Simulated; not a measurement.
# TlBr (Pm-3m): refractive index against wavelength

The refractive index of TlBr (Pm-3m) below the direct gap (1.86 eV on the mesh) is read from one computed spectrum, n = √(Re ε).

It takes space group Pm-3m (No. 221, cubic). The conventional cell has a = 3.980 Å, b = 3.980 Å, c = 3.980 Å, α = 90.00°, β = 90.00°, γ = 90.00°. Tl on site a has 8 Br at 3.45 Å as nearest neighbours. Br on site b is surrounded by 8 Tl at 3.45 Å.

Method: PBE, independent particles, k-mesh 8×8×8 with interpolation inside its cells, Gaussian parameter 0.15 eV.

Launch of the response step: `dft run input.yaml --threads 4 --pin off --max-ram 8192MiB --backend cpu --events-out ev --progress --plain --runs-dir out`. The run took 4 s, on 4 threads of Arm Neoverse V2 (shared host).

```
wavelength (nm)  photon energy E (eV)       n
           3000                 0.413  2.5766
           2000                 0.620  2.5878
           1550                 0.800  2.6016
           1310                 0.946  2.6162
           1064                 1.165       ?
```

In the single-oscillator model n² − 1 = E₀E_d/(E₀² − E²), so 1/(n² − 1) = E₀/E_d − E²/(E₀E_d) is linear in E².

Working, on the rows shown:

| x = E² (eV²) | y = 1/(n² − 1) |
| --- | --- |
| 0.170801 | 0.177341 |
| 0.384302 | 0.17554 |
| 0.639837 | 0.173361 |
| 0.895757 | 0.171101 |

Means: x̄ = 0.52267, ȳ = 0.17434. Σ(x − x̄)(y − ȳ) = -0.002545, Σ(x − x̄)² = 0.2959. Slope = -0.002545 / 0.2959 = -0.008602; intercept = ȳ − slope · x̄ = 0.17883. Turned back into n, the line misses the rows shown by at most 0.00021.

**Question.** Predict the last column of the withheld row from the fit.

**Answer.** At x = 1.3578 the line gives y = 0.16715, that is 2.6425. The run gave 2.6443, so the extrapolation is off by 0.0018, 3 % of the range in the table.

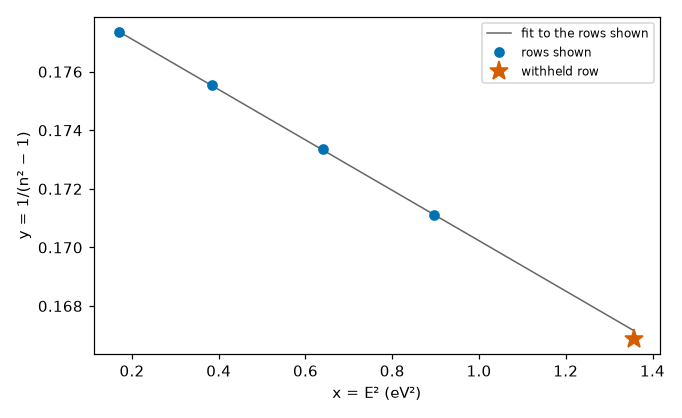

Refitted with all rows, the slope is -0.008814 and the intercept 0.17892. These give E₀ = √(intercept/−slope) = 4.51 eV and E_d = E₀/intercept = 25.2 eV; E₀ is 2.4 times the direct gap. The electronic limit at long wavelengths, without lattice vibrations, is n = √(1 + 1/intercept) = 2.567. Excitons are left out and so are local fields. Spin-orbit coupling is left out.

[Logs are printed without paths, hosts, clocks, repeated set-up lines and the standing remarks that a program may print on its own settings, such as how far it seeks lower states.]
